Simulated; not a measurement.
# Si: one candidate of a structure search, part 2 of 3

The task: take a trial cell of Si to zero force and stress.

DFT PBE, scalar-relativistic, plane waves, PAW. The steps go on from the part before.

### 3 Rough relaxation on the coarse mesh

File input.yaml:

```yaml
crystal:
  lattice:
    - [3.20526796, 0.0, 0.0]
    - [0.04037718, 3.93243315, 0.0]
    - [1.58680525, 1.343056, 4.64886027]
  atoms:
    - { symbol: Si, position: [0.59653097, 0.903795, 0.29863101] }
    - { symbol: Si, position: [0.40346903, 0.096205, 0.70136899] }
    - { symbol: Si, position: [0.186676, 0.31634, 0.090864] }
    - { symbol: Si, position: [0.0, 0.5, 0.5] }
    - { symbol: Si, position: [0.813324, 0.68366, 0.909136] }
basis:
  ecutwfc: 420
kpoints:
  mp_grid: { grid: [6, 4, 4] }
hamiltonian:
  xc: pbe
scf:
  occupations: { method: gaussian, width: 0.1 }
  lower_state_search: "off"
output:
  forces: true
  stress: true
  eigenvalues: true
relax:
  adjacent_minimum: "off"
  f_tol: 0.04
  max_steps: 70
  cell: { stress_tol: 0.4 }
```

The run is started by

```console
dft run input.yaml --threads 1 --pin off --max-ram 2560MiB --backend cpu --events-out ev --progress --plain --runs-dir out
```

Standard output:

```text
Warning: RAYON_NUM_THREADS=1 ignored (pool sized by the plan → 1); use --threads N
Engine: dft, aarch64-unknown-linux-gnu
Pseudopotentials: kind: paw
Pseudopotential: Si, paw, valence charge 4, recommended cutoff 420 eV (normal), Si.paw
Functional definition: PBE
  parameter kappa = 0.804
  parameter beta = 0.06672455060314922
  exchange = pbe_x(kappa = kappa, mu = beta*pi^2/3)
  correlation = pbe_c(beta = beta)
Crystal: 5 atoms, lattice volume = 58.597 Å³
Basis set: ecut = 420 eV, 1169 PW (Γ), exchange–correlation on 48×54×72 points (8 copies of the dense FFT grid, shifted against one another)
Bands: 15, of which v1, the nominal top of the filled ones, is band 10 counted from 1 (9 counted from 0)
Symmetry: 2 space group operations
Space group: P-1 (ITA 2), of the structure as read, at distance tolerance 3.9e-5 Å
k-points: 52 of 96
Non-local potential: Si, projectors of the file, l = 0: 2, l = 1: 2, l = 2: 2
PAW form: soft (Blöchl's): semilocal exchange-correlation on the pseudo side does not see the compensation charge
PAW one-centre angular grid: Si, 110 points (default); XC on 64 Gauss nodes
Initial density: superposition of atomic densities (neutral atoms: chi_scale 0, normalization atom), corrected by the library's trained network
Initial wavefunctions: pseudopotential atomic-orbital guess
Functional: x = pbe(κ = 0.804, μ = 0.2195149727645171), c = pbe(β = 0.06672455060314922)
SCF iter   1: F=—  HF=-3173.699020 eV  |F-HF|=—  |Δ(HF+E_count)|=         —  Δρ=2.74e-3  dr2=2.51e-3  ethr=1.77e-3  ⟨swp⟩=6.8  Hψ=5269  notcnv=0
preconditioner: auto → Kerker (q_TF=auto, 2.281 Å⁻¹)  [metal: Δε(μ)=0.025 eV  Ē_g=9.177 eV  σ=0.100 eV  W_gap=0.14  n_scr=10 (ndim 8)  ℏωp=21.7 eV  f_vac=0.000  D(μ)=1.82/eV (n_scr^D=10)]
SCF iter   2: F=—  HF=-3173.700725 eV  |F-HF|=—  |Δ(HF+E_count)|=   1.70e-3  Δρ=1.59e-3  dr2=8.18e-4  ethr=1.26e-5  ⟨swp⟩=2.3  Hψ=1651  notcnv=0
SCF iter   3: F=—  HF=-3173.701595 eV  |F-HF|=—  |Δ(HF+E_count)|=   8.70e-4  Δρ=1.83e-4  dr2=1.49e-5  ethr=4.09e-6  ⟨swp⟩=2.0  Hψ=1258  notcnv=0
SCF iter   4: F=—  HF=-3173.701627 eV  |F-HF|=—  |Δ(HF+E_count)|=   3.25e-5  Δρ=4.23e-5  dr2=9.17e-7  ethr=7.43e-8  ⟨swp⟩=2.4  Hψ=1279  notcnv=0
iter 5 did not close the SCF: its close was put off for the readings that it lacked (scf_convergence_deferred on its scf_iter line)
SCF iter   5: F=-3173.701627 eV  HF=-3173.701627 eV  |F-HF|=1.35e-8  |Δ(HF+E_count)|=   1.93e-7  Δρ=8.21e-6  dr2=4.24e-8  ethr=4.58e-9  ⟨swp⟩=2.0  Hψ=1255  notcnv=0
SCF iter   6: F=-3173.701627 eV  HF=-3173.701627 eV  |F-HF|=3.88e-10  |Δ(HF+E_count)|=   4.40e-9  Δρ=1.01e-6  dr2=7.33e-10  ethr=2.12e-10  ⟨swp⟩=4.3  Hψ=3364  notcnv=0
SCF 1 converged in 6 iterations: F = -3173.701627 eV  dr2 = 7.33e-10
relax step   1: F+E_penalty+E_count = -3173.70162724 eV  Δ(F+E_penalty+E_count) = +0.000e0 eV  max|allowed force component| = 1.911e0 eV/Å  Δτ_max = 0.0000 Å  P = +65.725 GPa  Ω = 58.597 Å³  (6 SCF iters, dr2 threshold 1.00e-7 eV, accepted)
Crystal: 5 atoms, lattice volume = 66.259 Å³
Basis set: ecut = 420 eV, 1299 PW (Γ), exchange–correlation on 48×54×72 points (8 copies of the dense FFT grid, shifted against one another)
Initial density: handed on by an earlier stage of this run
Initial wavefunctions: those handed on with the density
iter 1 solved again at ethr=2.92e-4 eV; its pass at ethr=3.10e-3 eV (dr2=5.83e-2 eV) is discarded
SCF iter   1: F=—  HF=-3176.147952 eV  |F-HF|=—  |Δ(HF+E_count)|=         —  Δρ=7.58e-3  dr2=5.66e-2  ethr=2.92e-4  ⟨swp⟩=1.0  Hψ=5986  notcnv=0
preconditioner: auto → Kerker (q_TF=auto, 2.235 Å⁻¹)  [metal: Δε(μ)=0.052 eV  Ē_g=8.591 eV  σ=0.100 eV  W_gap=0.28  n_scr=10 (ndim 8)  ℏωp=20.4 eV  f_vac=0.000  D(μ)=1.30/eV (n_scr^D=6)]
SCF iter   2: F=—  HF=-3176.130597 eV  |F-HF|=—  |Δ(HF+E_count)|=   1.74e-2  Δρ=4.28e-3  dr2=1.68e-2  ethr=2.83e-4  ⟨swp⟩=1.0  Hψ=780  notcnv=0
SCF iter   3: F=—  HF=-3176.125139 eV  |F-HF|=—  |Δ(HF+E_count)|=   5.46e-3  Δρ=5.25e-4  dr2=1.39e-4  ethr=8.39e-5  ⟨swp⟩=2.6  Hψ=1279  notcnv=0
SCF iter   4: F=—  HF=-3176.125169 eV  |F-HF|=—  |Δ(HF+E_count)|=   2.98e-5  Δρ=1.02e-4  dr2=7.64e-6  ethr=6.97e-7  ⟨swp⟩=2.4  Hψ=1317  notcnv=0
SCF iter   5: F=-3176.125171 eV  HF=-3176.125171 eV  |F-HF|=4.25e-8  |Δ(HF+E_count)|=   1.97e-6  Δρ=1.69e-5  dr2=1.89e-7  ethr=2.50e-9  ⟨swp⟩=7.3  Hψ=4400  notcnv=0
SCF 2 converged in 5 iterations: F = -3176.125171 eV  dr2 = 1.89e-7
relax step   2: F+E_penalty+E_count = -3176.12517083 eV  Δ(F+E_penalty+E_count) = -2.424e0 eV  max|allowed force component| = 6.127e-1 eV/Å  Δτ_max = 0.0377 Å  P = +31.766 GPa  Ω = 66.259 Å³  energy of the carried Pulay correction = -2.097e-3 eV  (5 SCF iters, dr2 threshold 5.00e-7 eV, accepted)
Crystal: 5 atoms, lattice volume = 73.483 Å³
Basis set: ecut = 420 eV, 1423 PW (Γ), exchange–correlation on 48×54×72 points (8 copies of the dense FFT grid, shifted against one another)
iter 1 solved again at ethr=8.10e-5 eV; its pass at ethr=3.10e-3 eV (dr2=1.62e-2 eV) is discarded
SCF iter   1: F=—  HF=-3177.132140 eV  |F-HF|=—  |Δ(HF+E_count)|=         —  Δρ=4.44e-3  dr2=1.58e-2  ethr=8.10e-5  ⟨swp⟩=1.0  Hψ=5874  notcnv=0
preconditioner: auto → Kerker (q_TF=auto, 2.196 Å⁻¹)  [metal: Δε(μ)=0.069 eV  Ē_g=8.131 eV  σ=0.100 eV  W_gap=0.37  n_scr=10 (ndim 8)  ℏωp=19.4 eV  f_vac=0.000  D(μ)=0.92/eV (n_scr^D=2)]
SCF iter   2: F=—  HF=-3177.127680 eV  |F-HF|=—  |Δ(HF+E_count)|=   4.46e-3  Δρ=2.72e-3  dr2=5.54e-3  ethr=7.91e-5  ⟨swp⟩=1.0  Hψ=780  notcnv=0
SCF iter   3: F=—  HF=-3177.126787 eV  |F-HF|=—  |Δ(HF+E_count)|=   8.93e-4  Δρ=3.95e-4  dr2=1.11e-4  ethr=2.77e-5  ⟨swp⟩=2.2  Hψ=1292  notcnv=0
SCF iter   4: F=—  HF=-3177.126788 eV  |F-HF|=—  |Δ(HF+E_count)|=   6.94e-7  Δρ=5.80e-5  dr2=2.90e-6  ethr=5.57e-7  ⟨swp⟩=2.2  Hψ=1313  notcnv=0
SCF iter   5: F=-3177.126788 eV  HF=-3177.126788 eV  |F-HF|=1.58e-8  |Δ(HF+E_count)|=   7.22e-7  Δρ=1.18e-5  dr2=7.42e-8  ethr=2.50e-9  ⟨swp⟩=6.2  Hψ=4128  notcnv=0
SCF 3 converged in 5 iterations: F = -3177.126788 eV  dr2 = 7.42e-8
relax step   3: F+E_penalty+E_count = -3177.12678840 eV  Δ(F+E_penalty+E_count) = -1.002e0 eV  max|allowed force component| = 2.518e-1 eV/Å  Δτ_max = 0.0181 Å  P = +12.201 GPa  Ω = 73.483 Å³  energy of the carried Pulay correction = -3.853e-3 eV  (5 SCF iters, dr2 threshold 5.00e-7 eV, accepted)
Crystal: 5 atoms, lattice volume = 80.686 Å³
Basis set: ecut = 420 eV, 1579 PW (Γ), exchange–correlation on 48×54×72 points (8 copies of the dense FFT grid, shifted against one another)
iter 1 solved again at ethr=8.64e-5 eV; its pass at ethr=3.10e-3 eV (dr2=1.73e-2 eV) is discarded
SCF iter   1: F=—  HF=-3177.401205 eV  |F-HF|=—  |Δ(HF+E_count)|=         —  Δρ=4.36e-3  dr2=1.67e-2  ethr=8.64e-5  ⟨swp⟩=1.0  Hψ=6049  notcnv=0
preconditioner: auto → Kerker (q_TF=auto, 2.162 Å⁻¹)  [metal: Δε(μ)=0.070 eV  Ē_g=7.721 eV  σ=0.100 eV  W_gap=0.38  n_scr=10 (ndim 8)  ℏωp=18.5 eV  f_vac=0.000  D(μ)=1.04/eV (n_scr^D=4)]
SCF iter   2: F=—  HF=-3177.397573 eV  |F-HF|=—  |Δ(HF+E_count)|=   3.63e-3  Δρ=2.66e-3  dr2=5.98e-3  ethr=8.37e-5  ⟨swp⟩=1.0  Hψ=780  notcnv=0
SCF iter   3: F=—  HF=-3177.396698 eV  |F-HF|=—  |Δ(HF+E_count)|=   8.75e-4  Δρ=3.35e-4  dr2=9.64e-5  ethr=2.99e-5  ⟨swp⟩=2.1  Hψ=1299  notcnv=0
SCF iter   4: F=—  HF=-3177.396735 eV  |F-HF|=—  |Δ(HF+E_count)|=   3.72e-5  Δρ=6.26e-5  dr2=3.92e-6  ethr=4.82e-7  ⟨swp⟩=2.2  Hψ=1310  notcnv=0
SCF iter   5: F=-3177.396737 eV  HF=-3177.396737 eV  |F-HF|=2.41e-9  |Δ(HF+E_count)|=   1.64e-6  Δρ=1.11e-5  dr2=7.80e-8  ethr=2.50e-9  ⟨swp⟩=6.3  Hψ=4069  notcnv=0
SCF 4 converged in 5 iterations: F = -3177.396737 eV  dr2 = 7.80e-8
relax step   4: F+E_penalty+E_count = -3177.39673702 eV  Δ(F+E_penalty+E_count) = -2.699e-1 eV  max|allowed force component| = 2.275e-2 eV/Å  Δτ_max = 0.0270 Å  P = -0.041 GPa  Ω = 80.686 Å³  energy of the carried Pulay correction = -5.426e-3 eV  (5 SCF iters, dr2 threshold 5.00e-7 eV, accepted)
Crystal: 5 atoms, lattice volume = 80.613 Å³
Basis set: ecut = 420 eV, 1577 PW (Γ), exchange–correlation on 48×54×72 points (8 copies of the dense FFT grid, shifted against one another)
iter 1 solved again at ethr=4.45e-6 eV; its pass at ethr=3.10e-3 eV (dr2=8.90e-4 eV) is discarded
SCF iter   1: F=—  HF=-3177.400835 eV  |F-HF|=—  |Δ(HF+E_count)|=         —  Δρ=1.14e-3  dr2=1.14e-3  ethr=4.45e-6  ⟨swp⟩=2.2  Hψ=5656  notcnv=0
preconditioner: auto → Kerker (q_TF=auto, 2.163 Å⁻¹)  [metal: Δε(μ)=0.061 eV  Ē_g=7.723 eV  σ=0.100 eV  W_gap=0.31  n_scr=10 (ndim 8)  ℏωp=18.5 eV  f_vac=0.000  D(μ)=0.89/eV (n_scr^D=2)]
SCF iter   2: F=—  HF=-3177.400582 eV  |F-HF|=—  |Δ(HF+E_count)|=   2.53e-4  Δρ=6.55e-4  dr2=3.75e-4  ethr=4.45e-6  ⟨swp⟩=1.0  Hψ=780  notcnv=0
SCF iter   3: F=—  HF=-3177.400459 eV  |F-HF|=—  |Δ(HF+E_count)|=   1.23e-4  Δρ=4.26e-5  dr2=1.38e-6  ethr=1.87e-6  ⟨swp⟩=2.1  Hψ=1303  notcnv=0
SCF iter   4: F=-3177.400458 eV  HF=-3177.400458 eV  |F-HF|=7.84e-9  |Δ(HF+E_count)|=   1.08e-7  Δρ=1.12e-5  dr2=7.15e-8  ethr=2.50e-9  ⟨swp⟩=5.7  Hψ=3849  notcnv=0
SCF 5 converged in 4 iterations: F = -3177.400458 eV  dr2 = 7.15e-8
relax step   5: F+E_penalty+E_count = -3177.40045847 eV  Δ(F+E_penalty+E_count) = -3.721e-3 eV  max|allowed force component| = 1.629e-3 eV/Å  Δτ_max = 0.0054 Å  P = -0.030 GPa  Ω = 80.613 Å³  energy of the carried Pulay correction = -5.411e-3 eV  (4 SCF iters, dr2 threshold 5.00e-7 eV, accepted)
Crystal: 5 atoms, lattice volume = 80.605 Å³
Basis set: ecut = 420 eV, 1581 PW (Γ), exchange–correlation on 48×54×72 points (8 copies of the dense FFT grid, shifted against one another)
iter 1 solved again at ethr=1.93e-7 eV; its pass at ethr=3.10e-3 eV (dr2=3.86e-5 eV) is discarded
SCF iter   1: F=—  HF=-3177.401012 eV  |F-HF|=—  |Δ(HF+E_count)|=         —  Δρ=2.51e-4  dr2=5.04e-5  ethr=1.93e-7  ⟨swp⟩=2.1  Hψ=5378  notcnv=0
preconditioner: auto → Kerker (q_TF=auto, 2.163 Å⁻¹)  [metal: Δε(μ)=0.071 eV  Ē_g=7.723 eV  σ=0.100 eV  W_gap=0.36  n_scr=10 (ndim 8)  ℏωp=18.5 eV  f_vac=0.000  D(μ)=0.95/eV (n_scr^D=2)]
SCF iter   2: F=—  HF=-3177.401004 eV  |F-HF|=—  |Δ(HF+E_count)|=   8.41e-6  Δρ=1.47e-4  dr2=1.73e-5  ethr=1.93e-7  ⟨swp⟩=1.0  Hψ=780  notcnv=0
SCF iter   3: F=-3177.400999 eV  HF=-3177.400999 eV  |F-HF|=3.40e-10  |Δ(HF+E_count)|=   5.18e-6  Δρ=8.98e-6  dr2=5.08e-8  ethr=2.50e-9  ⟨swp⟩=3.6  Hψ=3588  notcnv=0
SCF 6 converged in 3 iterations: F = -3177.400999 eV  dr2 = 5.08e-8
relax step   6: F+E_penalty+E_count = -3177.40099886 eV  Δ(F+E_penalty+E_count) = -5.404e-4 eV  max|allowed force component| = 7.819e-4 eV/Å  Δτ_max = 0.0005 Å  P = +0.002 GPa  Ω = 80.605 Å³  energy of the carried Pulay correction = -5.409e-3 eV  (3 SCF iters, dr2 threshold 5.00e-7 eV, accepted)
Basis set: ecut = 420 eV, 1581 PW (Γ), exchange–correlation on 50×60×80 points (8 copies of the dense FFT grid, shifted against one another)
Initial wavefunctions: pseudopotential atomic-orbital guess (no wavefunctions were taken with the density)
iter 1 solved again at ethr=8.67e-8 eV; its pass at ethr=3.10e-3 eV (dr2=1.73e-5 eV) is discarded
SCF iter   1: F=—  HF=-3177.428431 eV  |F-HF|=—  |Δ(HF+E_count)|=         —  Δρ=4.38e-4  dr2=1.48e-5  ethr=8.67e-8  ⟨swp⟩=3.0  Hψ=7070  notcnv=0
preconditioner: auto → Kerker (q_TF=auto, 2.163 Å⁻¹)  [metal: Δε(μ)=0.074 eV  Ē_g=7.722 eV  σ=0.100 eV  W_gap=0.37  n_scr=10 (ndim 8)  ℏωp=18.5 eV  f_vac=0.000  D(μ)=0.95/eV (n_scr^D=2)]
SCF iter   2: F=—  HF=-3177.428579 eV  |F-HF|=—  |Δ(HF+E_count)|=   1.47e-4  Δρ=2.34e-4  dr2=4.49e-6  ethr=7.38e-8  ⟨swp⟩=2.1  Hψ=1307  notcnv=0
SCF iter   3: F=—  HF=-3177.428631 eV  |F-HF|=—  |Δ(HF+E_count)|=   5.25e-5  Δρ=7.16e-6  dr2=3.50e-8  ethr=2.25e-8  ⟨swp⟩=2.0  Hψ=1302  notcnv=0
SCF iter   4: F=—  HF=-3177.428632 eV  |F-HF|=—  |Δ(HF+E_count)|=   4.47e-7  Δρ=8.06e-7  dr2=4.73e-10  ethr=1.60e-11  ⟨swp⟩=5.4  Hψ=3258  notcnv=0
SCF iter   5: F=-3177.428632 eV  HF=-3177.428632 eV  |F-HF|=2.14e-11  |Δ(HF+E_count)|=  1.71e-10  Δρ=2.10e-7  dr2=3.06e-11  ethr=2.36e-12  ⟨swp⟩=1.0  Hψ=2295  notcnv=0
SCF 7 converged in 5 iterations: F = -3177.428632 eV  dr2 = 3.06e-11
relax step   7: F+E_penalty+E_count = -3177.42863171 eV  Δ(F+E_penalty+E_count) = -2.763e-2 eV  max|allowed force component| = 7.756e-4 eV/Å  Δτ_max = 0.0000 Å  P = +0.317 GPa  Ω = 80.605 Å³  stress off target by 4.87e-1 GPa  SCF on the basis re-selected at this cell (its energy is not comparable with the rows above)  (5 SCF iters)
basis re-selected at this cell: Δ(F+E_penalty+E_count) = -2.763e-2 eV, ΔP = +0.315 GPa vs the last step (what re-selecting the basis moved, of the pressure what is left beyond the Pulay correction that the steps carried, after the strain that the cell walked since its last selection, with what the two solves' SCF thresholds leave and, on support functions, any second-order correction that the steps lacked; it is no measure of the basis error at this ecutwfc). The dense FFT grid was sized anew with the basis: this SCF ran on 25×30×40 points, the steps before it on 24×27×36, so part of this shift can come from that change (see relax.cell in the input reference). This SCF's stress stands 4.87e-1 GPa from its target on what of the cell is left free (relax.cell.stress_tol is 4.00e-1 GPa) and its largest allowed force component is 7.76e-4 eV/Å (relax.f_tol is 4.00e-2 eV/Å): not within both, so this SCF does not close the relaxation
Crystal: 5 atoms, lattice volume = 80.821 Å³
Basis set: ecut = 420 eV, 1587 PW (Γ), exchange–correlation on 50×60×80 points (8 copies of the dense FFT grid, shifted against one another)
iter 1 solved again at ethr=3.22e-8 eV; its pass at ethr=3.10e-3 eV (dr2=6.44e-6 eV) is discarded
SCF iter   1: F=—  HF=-3177.428883 eV  |F-HF|=—  |Δ(HF+E_count)|=         —  Δρ=1.01e-4  dr2=6.32e-6  ethr=3.22e-8  ⟨swp⟩=2.2  Hψ=5448  notcnv=0
preconditioner: auto → Kerker (q_TF=auto, 2.162 Å⁻¹)  [metal: Δε(μ)=0.068 eV  Ē_g=7.711 eV  σ=0.100 eV  W_gap=0.34  n_scr=10 (ndim 8)  ℏωp=18.5 eV  f_vac=0.000  D(μ)=0.93/eV (n_scr^D=2)]
SCF iter   2: F=—  HF=-3177.428903 eV  |F-HF|=—  |Δ(HF+E_count)|=   1.98e-5  Δρ=6.34e-5  dr2=2.59e-6  ethr=3.16e-8  ⟨swp⟩=1.0  Hψ=780  notcnv=0
SCF iter   3: F=-3177.428903 eV  HF=-3177.428903 eV  |F-HF|=1.28e-8  |Δ(HF+E_count)|=   8.56e-9  Δρ=7.36e-6  dr2=4.79e-8  ethr=2.50e-9  ⟨swp⟩=2.9  Hψ=3006  notcnv=0
SCF 8 converged in 3 iterations: F = -3177.428903 eV  dr2 = 4.79e-8
relax step   8: F+E_penalty+E_count = -3177.42890319 eV  Δ(F+E_penalty+E_count) = -2.715e-4 eV  max|allowed force component| = 1.159e-3 eV/Å  Δτ_max = 0.0002 Å  P = +0.027 GPa  Ω = 80.821 Å³  energy of the carried Pulay correction = -2.606e-5 eV  (3 SCF iters, dr2 threshold 5.00e-7 eV, accepted)
iter 1 solved again at ethr=3.69e-9 eV; its pass at ethr=3.10e-3 eV (dr2=7.38e-7 eV) is discarded
SCF iter   1: F=—  HF=-3177.428910 eV  |F-HF|=—  |Δ(HF+E_count)|=         —  Δρ=7.94e-6  dr2=4.82e-8  ethr=3.69e-9  ⟨swp⟩=3.8  Hψ=7516  notcnv=0
SCF iter   2: F=—  HF=-3177.428931 eV  |F-HF|=—  |Δ(HF+E_count)|=   2.09e-5  Δρ=5.17e-6  dr2=2.34e-8  ethr=2.41e-10  ⟨swp⟩=2.0  Hψ=1302  notcnv=0
SCF iter   3: F=-3177.428931 eV  HF=-3177.428931 eV  |F-HF|=4.80e-10  |Δ(HF+E_count)|=   1.19e-8  Δρ=1.17e-6  dr2=8.69e-10  ethr=1.60e-11  ⟨swp⟩=3.3  Hψ=3537  notcnv=0
SCF 9 converged in 3 iterations: F = -3177.428931 eV  dr2 = 8.69e-10
relax step   9: F+E_penalty+E_count = -3177.42893080 eV  Δ(F+E_penalty+E_count) = -2.761e-5 eV  max|allowed force component| = 1.154e-3 eV/Å  Δτ_max = 0.0000 Å  P = +0.028 GPa  Ω = 80.821 Å³  stress off target by 9.99e-2 GPa  SCF on the basis re-selected at this cell (its energy is not comparable with the rows above)  (3 SCF iters)
basis re-selected at this cell: Δ(F+E_penalty+E_count) = -2.761e-5 eV, ΔP = +0.000 GPa vs the last step (what re-selecting the basis moved, of the pressure what is left beyond the Pulay correction that the steps carried, after the strain that the cell walked since its last selection, with what the two solves' SCF thresholds leave and, on support functions, any second-order correction that the steps lacked; it is no measure of the basis error at this ecutwfc). This SCF's stress stands 9.99e-2 GPa from its target on what of the cell is left free (relax.cell.stress_tol is 4.00e-1 GPa) and its largest allowed force component is 1.15e-3 eV/Å (relax.f_tol is 4.00e-2 eV/Å): within both
SCF converged after 3 iterations
Free energy (F): -3177.428931 eV
Harris-Foulkes:  -3177.428931 eV  (|F-HF|=4.80e-10)
Internal energy: -3177.424257 eV  (E = F + TS)
E sigma→0 (E₀):  -3177.426594 eV
Entropy (-TS):   -0.004674 eV (-0.935 meV/atom)
Fermi energy:    8.799708 eV
--- Per-component energies (eV) ---
  E_band       = 70.935395
  E_kinetic    = 201.443835
  E_local      = -30.133976  (includes V_loc(G=0)·N_el)
  E_nonlocal   = 128.292731
  E_hartree    = 8.880219
  E_xc         = -277.516238
  E_vxc        = -235.842738  (∫ρ·V_xc dr)
  E_paw        = -2561.963368  (= ΣΔE_a)
  E_vpaw       = -10.585059  (= ΣTr[D̂ρ^β])
  E_aug_tail   = 0.000035  (compensation charges beyond the density's cutoff)
  E_ewald      = -646.427494
  E_smearing   = -0.004674  (= −TS)
  E_closure    = 0.000000  (closes the sum)
  Σ components = -3177.428931   (vs F -3177.428931, Δ=0.00e0)
--- Forces (eV/Å), atoms counted from 1 ---
  atom   1  Si     0.00090819    -0.00006953     0.00026160
  atom   2  Si    -0.00090819     0.00006953    -0.00026160
  atom   3  Si    -0.00115377     0.00085792    -0.00019596
  atom   4  Si     0.00000000     0.00000000     0.00000000
  atom   5  Si     0.00115377    -0.00085792     0.00019596
  max |Σ_I F_I| component: 0.00e0 eV/Å
--- Stress (GPa, compression-positive) ---
        0.039328       0.003089      -0.062358
        0.003089       0.009528      -0.007837
       -0.062358      -0.007837       0.034289
  P = ⅓ Tr σ = 0.0277 GPa (0.277 kbar)
--- Band table (eV; the first three rows and the last of 52) ---
  k-point 0: bands = ["-4.4207", "1.0124", "1.0127", "3.1632", "3.1633", "5.2483", "5.2485", "6.9201", "6.9204", "8.3341", "8.3341", "12.0626", "12.0632", "13.8000", "13.8001"]
  k-point 1: bands = ["-4.0697", "-1.3033", "2.6492", "3.0218", "4.1906", "4.8232", "6.0041", "7.0388", "7.2105", "8.3855", "9.5861", "11.3073", "11.6926", "12.3521", "12.9721"]
  k-point 2: bands = ["-3.0228", "-3.0228", "2.7151", "2.7153", "5.2015", "5.6600", "6.1133", "7.7474", "7.7476", "9.8262", "9.8264", "10.2650", "10.2655", "10.2848", "13.0907"]
  k-point 51: bands = ["0.0138", "0.0142", "0.2588", "1.5974", "1.5980", "2.2664", "4.8983", "4.8986", "6.7087", "6.7089", "10.8937", "10.8950", "12.6537", "12.6539", "14.9281"]
--- Relaxed structure (7 steps of the walk, 7 accepted, 2 SCFs on fresh bases) ---
  F+E_penalty+E_count = -3177.42893080 eV   max|allowed force component| = 1.154e-3 eV/Å   (the final SCF, on the basis selected at the relaxed cell)
  cell:  # Å, volume = 80.8209 Å³
    - [3.6249084027774323, -0.03394444722278561, -0.048260680970293915]
    - [0.004018169371758015, 4.433375656240574, 0.02086465945755887]
    - [1.7103335187056106, 1.5228704573596756, 5.013568068463414]
  atoms:
    - { symbol: Si, position: [0.5999579896905675, 0.8999983082323557, 0.29999556404380545] }
    - { symbol: Si, position: [0.40004201030943237, 0.10000169176764401, 0.7000044359561942] }
    - { symbol: Si, position: [0.2000269838491374, 0.299974272643472, 0.10000695473971839] }
    - { symbol: Si, position: [2.7755575615628914e-17, 0.5, 0.49999999999999967] }
    - { symbol: Si, position: [0.7999730161508625, 0.7000257273565282, 0.8999930452602811] }
```

Run time: 32 s. Hardware: 1 thread of Arm Neoverse V1, shared host; peak memory 0.34 GiB.

The steps of the relaxation:

| step | energy from step 1 (eV/cell) | largest force component (eV/Å) | pressure (GPa) | volume (Å³) |
| --- | --- | --- | --- | --- |
| 1 | 0.0000 | 1.9108 | 65.72 | 58.60 |
| 2 | -2.4235 | 0.6127 | 31.77 | 66.26 |
| 3 | -3.4252 | 0.2518 | 12.20 | 73.48 |
| 4 | -3.6951 | 0.0227 | -0.04 | 80.69 |
| 5 | -3.6988 | 0.0016 | -0.03 | 80.61 |
| 6 | -3.6994 | 0.0008 | 0.00 | 80.60 |
| 7 | -3.7270 | 0.0008 | 0.32 | 80.60 |
| 8 | -3.7273 | 0.0012 | 0.03 | 80.82 |
| 9 | -3.7273 | 0.0012 | 0.03 | 80.82 |

Step 1 is the start. Steps 7, 9 each repeat the geometry before them on a plane-wave basis chosen anew, so the energy can jump there without any move.

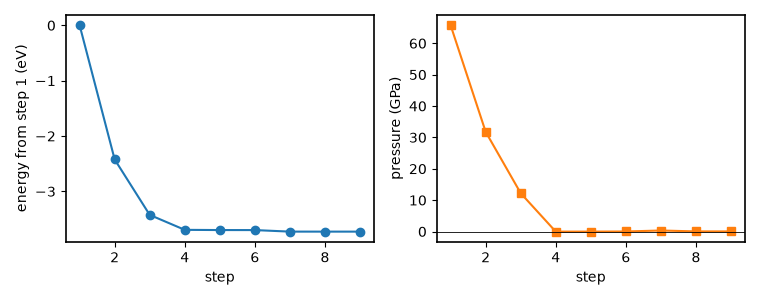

Energy and pressure along the relaxation.

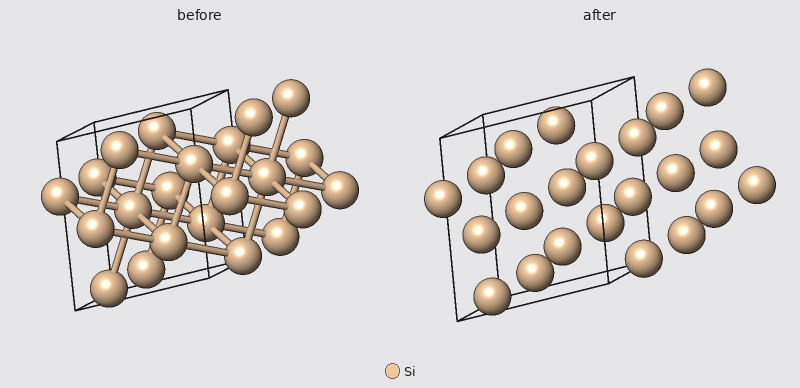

Before and after, at one scale.

|  | before | after | change |
| --- | --- | --- | --- |
| a (Å) | 3.205 | 3.625 | +13.1 % |
| b (Å) | 3.933 | 4.433 | +12.7 % |
| c (Å) | 5.093 | 5.512 | +8.2 % |
| α (°) | 74.52 | 73.69 | -1.1 % |
| β (°) | 71.84 | 72.81 | +1.3 % |
| γ (°) | 89.41 | 90.49 | +1.2 % |
| volume (Å³/atom) | 11.72 | 16.16 | +37.9 % |
| shortest distance (Å) | 2.078 | 2.517 | +21.2 % |
| space group (0.01 Å) | P-1 | P-1 | same |

Forces and stress were held to the start's 2 operations: a distortion of lower symmetry was not tested.

(Part 2 of 3 ends here.)
